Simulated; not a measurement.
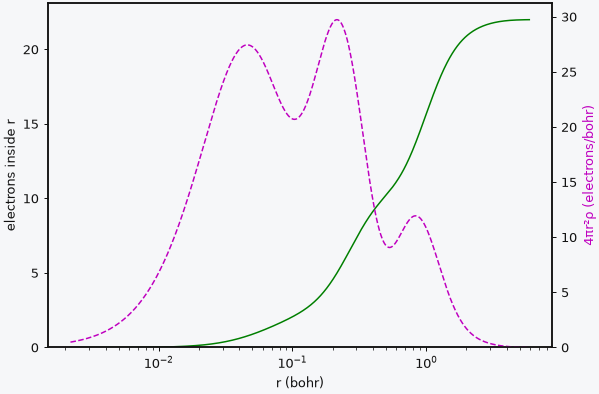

System: V⁺ (Z = 23, 22 electrons), configuration [Ar] 3d4 (high spin). Level of theory: scalar-relativistic Kohn-Sham, SCAN, spin-polarised, spherical densities, finite nucleus. Computed with the in-house radial solver.

The plot shows the number of electrons inside radius r (solid) and the radial density 4πr²ρ (dashed).

Read the plot.

The count levels off at 22 electrons. Half of them lie within 0.586 bohr, 90 % within 1.59 bohr and 99 % within 3.16 bohr. The radial density has minima at 0.103 and 0.532 bohr, where the count stands at 2.1 and 10.5; these part the shells that the density resolves.

The run behind this took 0.17 s of wall time on one thread (processor not recorded).
